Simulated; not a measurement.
# How settings change the result for generalised stacking fault on (110) of BePd (80 atoms)

Aim: see how far forces, energy and pressure of generalised stacking fault on (110) of BePd (80 atoms) move when the settings change, and what each change costs. A setting counts as converged where the r.m.s. difference of forces stays under 1 % of the r.m.s. force.

Method: Kohn-Sham DFT, PBE, PAW (set soft_2), plane waves.

## 1. The structure

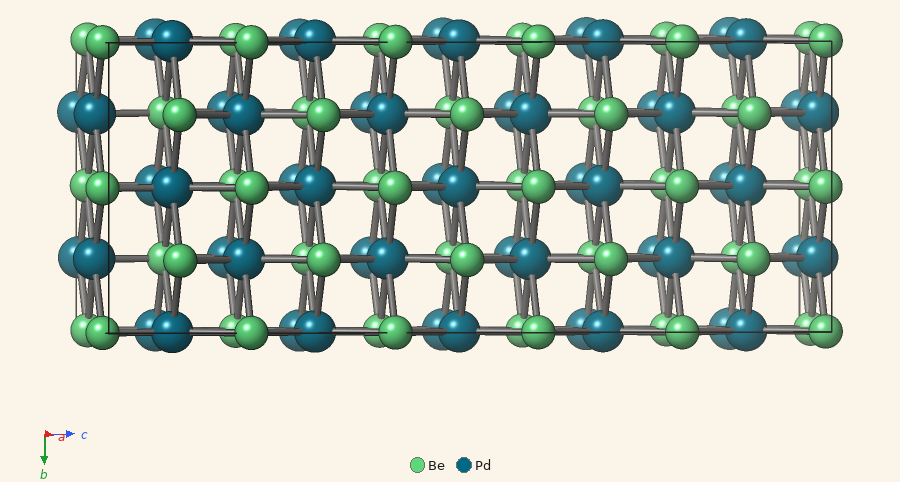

The starting structure, seen from the side, with the c axis across the page (beryllium green, palladium blue). Some periodic images of atoms are drawn too.

The cell holds 80 atoms: 40 Be and 40 Pd. Cell: a = 5.626 Å, b = 7.956 Å, c = 19.913 Å, α = 90.0°, β = 87.3°, γ = 90.0°. It derives from BePd (CsCl-type). CsCl-type BePd (a = 2.813 Å), cell with z along [110], 2 x 2 x 5 periods; the third cell vector is tilted by 0.333 of [001] and lengthened by 0 Å, so the cell holds one fault; displaced by a Gaussian of 0.01 Å.

Before any run, some limits are plain. The cell is under 6 Å thick along one periodic direction, so every atom has periodic images of itself close by, which move with it. The host structure and its lattice constant were typed by rule, without a check against the phase diagram.

## 2. Plane-wave single point

This run is the reference for what follows, at a cutoff of 420 eV.

The input, input.yaml:

```yaml
crystal:
  lattice:
    - [5.626, 0.0, 0.0]
    - [0.0, 7.95637, 0.0]
    - [0.93769, 0.0, 19.89091]
  atoms:
    - { symbol: Be, position: [0.83545, 0.00027, 0.99902] }
    - { symbol: Pd, position: [0.23369, 0.99952, 0.09869] }
    - { symbol: Be, position: [0.33219, 0.99772, 0.00056] }
    - { symbol: Pd, position: [0.73277, 0.99882, 0.0999] }
    - { symbol: Be, position: [0.83063, 0.50274, 0.99906] }
    - { symbol: Pd, position: [0.23261, 0.5016, 0.099] }
    - { symbol: Be, position: [0.33489, 0.4996, 0.99955] }
    - { symbol: Pd, position: [0.73332, 0.50184, 0.09976] }
    - { symbol: Be, position: [0.97912, 0.24887, 0.09917] }
    - { symbol: Pd, position: [0.21492, 0.24839, 0.19966] }
    - { symbol: Be, position: [0.48136, 0.24766, 0.10009] }
    - { symbol: Pd, position: [0.71613, 0.25202, 0.19958] }
    - { symbol: Be, position: [0.96727, 0.99955, 0.19892] }
    - { symbol: Pd, position: [0.19874, 0.00195, 0.29996] }
    - { symbol: Be, position: [0.46459, 0.99874, 0.19967] }
    - { symbol: Pd, position: [0.69963, 0.99863, 0.29885] }
    - { symbol: Be, position: [0.98368, 0.75026, 0.09987] }
    - { symbol: Pd, position: [0.21742, 0.74929, 0.19993] }
    - { symbol: Be, position: [0.48299, 0.74924, 0.0994] }
    - { symbol: Pd, position: [0.71669, 0.74921, 0.19987] }
    - { symbol: Be, position: [0.96767, 0.49986, 0.19955] }
    - { symbol: Pd, position: [0.19752, 0.50009, 0.29973] }
    - { symbol: Be, position: [0.46781, 0.4995, 0.19923] }
    - { symbol: Pd, position: [0.69774, 0.49756, 0.2991] }
    - { symbol: Be, position: [0.95027, 0.2509, 0.29945] }
    - { symbol: Pd, position: [0.18366, 0.25171, 0.39936] }
    - { symbol: Be, position: [0.44991, 0.24974, 0.30036] }
    - { symbol: Pd, position: [0.68531, 0.25026, 0.3997] }
    - { symbol: Be, position: [0.93394, 0.99953, 0.39973] }
    - { symbol: Pd, position: [0.16734, 0.99969, 0.49944] }
    - { symbol: Be, position: [0.43473, 0.9998, 0.40005] }
    - { symbol: Pd, position: [0.66488, 0.99948, 0.49976] }
    - { symbol: Be, position: [0.94869, 0.74866, 0.29972] }
    - { symbol: Pd, position: [0.18633, 0.75219, 0.39898] }
    - { symbol: Be, position: [0.45376, 0.75156, 0.29976] }
    - { symbol: Pd, position: [0.68582, 0.74824, 0.39979] }
    - { symbol: Be, position: [0.93301, 0.50156, 0.39921] }
    - { symbol: Pd, position: [0.16552, 0.49955, 0.49931] }
    - { symbol: Be, position: [0.43598, 0.49991, 0.3998] }
    - { symbol: Pd, position: [0.66538, 0.50109, 0.49894] }
    - { symbol: Be, position: [0.91761, 0.24976, 0.49933] }
    - { symbol: Pd, position: [0.14956, 0.24995, 0.59953] }
    - { symbol: Be, position: [0.4129, 0.24911, 0.50015] }
    - { symbol: Pd, position: [0.64976, 0.25142, 0.59941] }
    - { symbol: Be, position: [0.90047, 0.00021, 0.59872] }
    - { symbol: Pd, position: [0.13343, 0.99969, 0.69931] }
    - { symbol: Be, position: [0.39969, 0.00073, 0.59911] }
    - { symbol: Pd, position: [0.63328, 0.00035, 0.70007] }
    - { symbol: Be, position: [0.91744, 0.75073, 0.49963] }
    - { symbol: Pd, position: [0.15035, 0.7509, 0.59949] }
    - { symbol: Be, position: [0.41736, 0.74847, 0.50024] }
    - { symbol: Pd, position: [0.64868, 0.75183, 0.59888] }
    - { symbol: Be, position: [0.89839, 0.49939, 0.59911] }
    - { symbol: Pd, position: [0.13386, 0.49957, 0.69905] }
    - { symbol: Be, position: [0.39871, 0.50152, 0.59953] }
    - { symbol: Pd, position: [0.63526, 0.50098, 0.69956] }
    - { symbol: Be, position: [0.88452, 0.25053, 0.70023] }
    - { symbol: Pd, position: [0.11683, 0.25085, 0.7988] }
    - { symbol: Be, position: [0.38333, 0.25239, 0.69968] }
    - { symbol: Pd, position: [0.61818, 0.24951, 0.80003] }
    - { symbol: Be, position: [0.86575, 0.00168, 0.79928] }
    - { symbol: Pd, position: [0.10111, 0.00013, 0.89897] }
    - { symbol: Be, position: [0.36424, 0.99838, 0.79997] }
    - { symbol: Pd, position: [0.59598, 0.99848, 0.89981] }
    - { symbol: Be, position: [0.8848, 0.7493, 0.6999] }
    - { symbol: Pd, position: [0.11699, 0.75012, 0.79935] }
    - { symbol: Be, position: [0.38413, 0.74919, 0.69851] }
    - { symbol: Pd, position: [0.6163, 0.7481, 0.79856] }
    - { symbol: Be, position: [0.86875, 0.49942, 0.79875] }
    - { symbol: Pd, position: [0.10174, 0.49958, 0.89919] }
    - { symbol: Be, position: [0.36402, 0.49778, 0.79971] }
    - { symbol: Pd, position: [0.59852, 0.50029, 0.89926] }
    - { symbol: Be, position: [0.84821, 0.24973, 0.89988] }
    - { symbol: Pd, position: [0.08212, 0.2494, 0.99905] }
    - { symbol: Be, position: [0.35049, 0.24971, 0.89931] }
    - { symbol: Pd, position: [0.58441, 0.24969, 0.99952] }
    - { symbol: Be, position: [0.85072, 0.75024, 0.89841] }
    - { symbol: Pd, position: [0.08425, 0.75022, 0.0001] }
    - { symbol: Be, position: [0.35346, 0.75146, 0.89852] }
    - { symbol: Pd, position: [0.58211, 0.74853, 0.99856] }
kpoints:
  mp_grid: { grid: [4, 3, 1] }
hamiltonian:
  xc: pbe
scf:
  occupations: { method: cold, width: 0.15 }
output:
  forces: true
  stress: true
  populations: true
  dos:
    method: { smearing: { sigma: 0.15 } }
    de: 0.1
    projected: { site_lists: { Be: [Be], Pd: [Pd] } }
  eigenvalues: true
  write_density: true
  write_potential: true
  volumetric_format: npy
  elf: true
```

On the command line:

```bash
dft run input.yaml --threads 8 --pin off --max-ram 15872MiB --backend cpu --events-out ev --progress --plain --runs-dir out
```

Numbers of over 12 decimals in the logs are rounded to 6 here.

The log of the run:

```text
Engine: dft, x86_64-unknown-linux-gnu
Pseudopotentials: kind: paw
Pseudopotential: Be, paw, valence charge 2, recommended cutoff 420 eV (normal), Be.paw
Pseudopotential: Pd, paw, valence charge 18, recommended cutoff 420 eV (normal), Pd.paw
[... 5 lines on functional and potentials left out ...]
Crystal: 80 atoms, lattice volume = 890.368 Å³
Basis set: ecut = 420 eV, 17397 PW (Γ), exchange–correlation on 80×108×270 points (8 copies of the dense FFT grid, shifted against one another)
Bands: 480, of which v1, the nominal top of the filled ones, is band 400 counted from 1 (399 counted from 0)
Symmetry: 1 space group operations
Space group: P1 (ITA 1), of the structure as read, at distance tolerance 9.6e-5 Å
k-points: 7 of 12 (time reversal used)
[... 5 lines on functional and potentials left out ...]
Initial density: superposition of atomic densities (neutral atoms: chi_scale 0, normalization atom), corrected by the library's trained network
Initial wavefunctions: pseudopotential atomic-orbital guess
Functional: x = pbe(κ = 0.804, μ = 0.219515), c = pbe(β = 0.066725)
SCF iter   1: F=—  HF=-282667.294600 eV  |F-HF|=—  |Δ(HF+E_count)|=         —  Δρ=3.39e-3  dr2=3.60e-1  ethr=1.77e-3  ⟨swp⟩=5.1  Hψ=12187  notcnv=0  defer=121
preconditioner: auto → Kerker (q_TF=auto, 2.680 Å⁻¹)  [metal: Δε(μ)=0.002 eV  Ē_g=8.074 eV  σ=0.150 eV  W_gap=0.01  n_scr=292 (ndim 8)  ℏωp=27.3 eV  f_vac=0.000  D(μ)=44.19/eV (n_scr^D=414)]
SCF iter   2: F=—  HF=-282667.285228 eV  |F-HF|=—  |Δ(HF+E_count)|=   9.37e-3  S|Δr|=    0.00e0  Δρ=1.73e-3  dr2=1.31e-1  ethr=4.51e-5  ⟨swp⟩=1.0  Hψ=3864  notcnv=0  defer=119
SCF iter   3: F=—  HF=-282667.279721 eV  |F-HF|=—  |Δ(HF+E_count)|=   5.51e-3  S|Δr|=    0.00e0  Δρ=3.60e-4  dr2=1.29e-2  ethr=1.63e-5  ⟨swp⟩=1.3  Hψ=2955  notcnv=0  defer=119
SCF iter   4: F=—  HF=-282667.279239 eV  |F-HF|=—  |Δ(HF+E_count)|=   4.83e-4  S|Δr|=    0.00e0  Δρ=1.35e-4  dr2=8.62e-4  ethr=1.61e-6  ⟨swp⟩=1.4  Hψ=2958  notcnv=0  defer=119
SCF iter   5: F=—  HF=-282667.279140 eV  |F-HF|=—  |Δ(HF+E_count)|=   9.83e-5  S|Δr|=    0.00e0  Δρ=4.97e-5  dr2=1.43e-4  ethr=1.08e-7  ⟨swp⟩=2.0  Hψ=3073  notcnv=0  defer=119
SCF iter   6: F=—  HF=-282667.279156 eV  |F-HF|=—  |Δ(HF+E_count)|=   1.58e-5  S|Δr|=    0.00e0  Δρ=1.79e-5  dr2=8.73e-6  ethr=1.78e-8  ⟨swp⟩=2.0  Hψ=3092  notcnv=0  defer=119
SCF iter   7: F=—  HF=-282667.279562 eV  |F-HF|=—  |Δ(HF+E_count)|=   4.06e-4  S|Δr|=    0.00e0  Δρ=5.25e-6  dr2=1.15e-6  ethr=1.09e-9  ⟨swp⟩=2.0  Hψ=4623  notcnv=0  defer=119
SCF iter   8: F=—  HF=-282667.279562 eV  |F-HF|=—  |Δ(HF+E_count)|=   7.49e-8  S|Δr|=    0.00e0  Δρ=1.52e-6  dr2=1.54e-7  ethr=1.44e-10  ⟨swp⟩=2.1  Hψ=4209  notcnv=0  defer=119
SCF iter   9: F=-282667.279562 eV  HF=-282667.279562 eV  |F-HF|=2.61e-8  |Δ(HF+E_count)|=   4.89e-9  S|Δr|=    0.00e0  Δρ=5.74e-7  dr2=2.65e-8  ethr=1.25e-11  ⟨swp⟩=13.7  Hψ=23006  notcnv=0
SCF 1 converged in 9 iterations: F = -282667.279562 eV  dr2 = 2.65e-8
  greatest PAW one-centre occupation: 0.999 electrons in one spin orbital (limit 2), on the Pd atom at site 1 (counted from 0), in its partial waves of l = 0
SCF converged after 9 iterations
Stability not checked: this state was not tested for a lower state beside it, because cold or Methfessel-Paxton smearing, or corrected tetrahedra, fill the levels in a way that the test cannot read (fill_not_monotonic; see scf.lower_state_search)
Free energy (F): -282667.279562 eV
Harris-Foulkes:  -282667.279562 eV  (|F-HF|=2.61e-8)
Internal energy: -282667.106713 eV  (E = F + TS)
E sigma→0 (E₀):  -282667.221945 eV
Entropy (-TS):   -0.172849 eV (-2.161 meV/atom)
Fermi energy:    16.913046 eV
Step filling:    the computed levels leave a gap of 0.0022 eV = 0.0 smearing widths at the electron count; against every level under it full and every level over it empty, smearing changes F+E_penalty+E_count by -108.777 meV and its σ→0 estimate by -51.161 meV
--- Per-component energies (eV) ---
  E_band       = -7609.659214
  E_kinetic    = 21383.978144
  E_local      = -88166.945766  (includes V_loc(G=0)·N_el)
  E_nonlocal   = 8798.382632
  E_hartree    = 36470.971018
  E_xc         = -7579.564842
  E_vxc        = -9356.142293  (∫ρ·V_xc dr)
  E_paw        = -152370.828145  (= ΣΔE_a)
  E_vpaw       = -13210.887358  (= ΣTr[D̂ρ^β])
  E_aug_tail   = 0.008957  (compensation charges beyond the density's cutoff)
  E_ewald      = -101203.108711
  E_smearing   = -0.172849  (= −TS)
  E_closure    = -0.000000  (closes the sum)
  Σ components = -282667.279562   (vs F -282667.279562, Δ=0.00e0)
--- Forces (eV/Å), atoms counted from 1 ---
  atom   1  Be     0.51469259    -0.02945205    -1.71216165
  atom   2  Pd    -0.68578792     0.02308430     1.46096594
  atom   3  Be     0.69726974     0.09449804    -2.29992345
  atom   4  Pd    -0.53901649     0.00017894     0.84323187
  atom   5  Be     0.62031636    -0.12464956    -1.81790773
  atom   6  Pd    -0.54978572    -0.18144553     1.15657871
  atom   7  Be     0.58611402    -0.04485035    -1.95317420
  atom   8  Pd    -0.56564011    -0.12385748     0.88208860
  atom   9  Be    -0.53921413     0.04866742     1.83605657
  atom  10  Pd     0.06811284     0.11535645    -0.00802948
  atom  11  Be    -0.53422752     0.10433650     1.74533602
  atom  12  Pd    -0.03236588    -0.19578864     0.02298477
  atom  13  Be    -0.08578027    -0.00319783     0.08297360
  atom  14  Pd     0.04205680    -0.10755720    -0.01554392
[...]
atom  79  Be    -0.06871708    -0.08288511     0.01658311
  atom  80  Pd     0.67415657     0.08998545    -0.82275309
  max |Σ_I F_I| component: 2.27e-6 eV/Å
--- Stress (GPa, compression-positive) ---
        4.109282       0.003170      -2.293720
        0.003170       2.460885       0.028438
       -2.293720       0.028438       7.025855
  P = ⅓ Tr σ = 4.5320 GPa (45.320 kbar)
--- Band table (eV; the first three rows and the last of 7) ---
  k-point 0: bands = ["-68.5386", "-68.5367", "-68.5327", "-68.5251", [... 464 levels ...], "23.1403", "23.1546", "23.1636", "23.2651", "23.2806", "23.2850", "23.5799", "23.5950", "23.6044", "23.6117", "23.6224", "23.6249"]
[...]
--- Löwdin populations: 80 sites ---
  site symbol       q [e]
     0     Be      1.3977
     1     Pd     17.6182
     2     Be      1.3986
[...]
79     Pd     17.6158
  spilling = 0.050089 (of n_electrons = 800.000000)
```

Wall time 48 s (8 threads of Intel Xeon 6975P-C (Granite Rapids), shared host); peak memory 9.6 GiB.

In the SCF lines HF is the Harris–Foulkes energy and dr2 the Hartree energy of the density residual, in eV; the loop may stop once dr2 is under the threshold and the program's other checks hold. Hψ counts applications of the Hamiltonian.

The program notes that it cut back its work space to fit the memory limit.

Read from the output:

```
free energy                             : -282667.2796 eV
free energy per atom                    : -3533.3410 eV/atom
SCF cycles                              : 9
pressure                                : 4.532 GPa
r.m.s. force component                  : 0.4282 eV/Å
longest force                           : 2.405 eV/Å
Fermi energy                            : 16.91 eV
levels partly filled by over 2 per cent : 51
spilling of the projection              : 0.05009
```

The r.m.s. force component of 0.43 eV/Å and the pressure of 4.5 GPa set the scale for the differences below.

## 3. Support functions high

With localised support functions most steps grow linearly with size, though the diagonalisation grows faster unless the density matrix is cut; this run measures error and cost at this size. The level high gives here a grid of 36×48×120 points and a radius of 4.20 Å.

This step: Kohn-Sham DFT, PBE, PAW (set soft_2), localised support functions (high).

input.yaml, the sections that differ from step 2:

```yaml
scf:
  occupations: { method: cold, width: 0.15 }
  eigensolver: { kind: { support_functions: { accuracy: high } } }
  mixing: { beta: 0.4 }
  max_iter: 150
output:
  forces: true
  stress: true
# crystal, kpoints, hamiltonian: as in step 2
```

The log of the run:

```text
Warning: scf.eigensolver.kind.support_functions: disabling space-group detection — the functions' gradient is summed over unrotated k-points, so no spatial operation reduces the k-mesh or symmetrises the density; time reversal is kept, so that k and −k are solved as one point where they differ and the mesh holds both, and exact exchange and, on two spinor components, a DFT+U term hold to it where the run has them: [...]
settings of this run that can trade accuracy for cost: scf.eigensolver.kind.support_functions [...]
[...]
Crystal: 80 atoms, lattice volume = 890.368 Å³
Basis set: ecut = 420 eV, 17397 PW (Γ), exchange–correlation on 90×120×300 points (8 copies of the dense FFT grid, shifted against one another)
Bands: 480, of which v1, the nominal top of the filled ones, is band 400 counted from 1 (399 counted from 0)
Symmetry: 1 space group operations
k-points: 7 of 12 (time reversal used)
[...]
Eigensolver: Support functions (high, 36×48×120 points, laid for a spacing of at most 0.176269 Å, radius 4.195084 Å, 1 species' potentials softened for the grid, 2 wholly corrected for its errors in the mean over positions, 2 with the egg-box correction, energy correction by stochastic trace)
[...]
SCF iter   1: F=—  HF=-282755.494888 eV  |F-HF|=—  |Δ(HF+E_count)|=         —  Δρ=2.20e-1  dr2=5.74e2  ethr=1.00e-1
[...]
SCF iter  37: F=—  HF=-282667.397710 eV  |F-HF|=—  |Δ(HF+E_count)|=   5.79e-4  S|Δr|=    0.00e0  Δρ=1.42e-6  dr2=1.47e-8  ethr=1.00e-12  κ⁻¹=2.9e-5(r=7)
SCF iter  38: F=-282667.397995 eV  HF=-282667.397995 eV  |F-HF|=1.16e-9  |Δ(HF+E_count)|=   2.85e-4  S|Δr|=    0.00e0  Δρ=5.33e-7  dr2=1.77e-9  ethr=1.00e-12
SCF 1 converged in 38 iterations: F = -282667.416115 eV  dr2 = 1.77e-9
[...]
SCF converged after 38 iterations
[...]
Free energy (F): -282667.416115 eV
[...]
Internal energy: -282667.243317 eV  (E = F + TS)
E sigma→0 (E₀):  -282667.358516 eV
Entropy (-TS):   -0.172798 eV (-2.160 meV/atom)
Fermi energy:    16.911831 eV
[...]
Σ components = -282667.416115   (vs F -282667.416115, Δ=0.00e0)
--- Forces (eV/Å), atoms counted from 1 ---
  atom   1  Be     0.51448248    -0.02945347    -1.71165956
  atom   2  Pd    -0.68534127     0.02295511     1.46077441
  atom   3  Be     0.69704202     0.09436552    -2.29922590
  atom   4  Pd    -0.53869986     0.00014569     0.84335202
[...]
atom  80  Pd     0.67360059     0.08991342    -0.82278109
  max |Σ_I F_I| component: 3.68e-3 eV/Å
--- Stress (GPa, compression-positive) ---
        4.098886       0.003281      -2.290220
        0.003281       2.446010       0.028458
       -2.290220       0.028458       7.010457
  P = ⅓ Tr σ = 4.5185 GPa (45.185 kbar)
--- Band table (eV; the first three rows and the last of 7) ---
[...]
guard bands above this table: 64 of the run's 480 bands (output.publish_guard_bands: true publishes all)
[...]
```

The job ended after 6.1 min (8 threads; peak memory 5.5 GiB; 48 min of CPU time).

The program notes that the band table was not solved further than the SCF left it, the correction for the support functions is uncertain, the support functions were not fully converged and it switched symmetry off.

Keys that differ from the reference: support_functions.accuracy = "high", scf.max_iter = 150 and scf.mixing.beta = 0.4.

Forces differ from the reference by 0.18 meV/Å r.m.s., 0.043 % of their size, well within a tolerance of 1 %; the energy by -1.7 meV/atom. It took 6.1 min and 38 cycles; the reference's time can't be set against it, since the two runs asked for unlike analyses.

(Part 1 of 4 ends here.)

[Logs are printed without paths, hosts, clocks, repeated set-up lines and the standing remarks that a program may print on its own settings, such as how far it seeks lower states.]

[Hosts, paths, dates, database ids (printed as entryN), source tags and the programs' standing remarks are cut or masked in the printed files.]
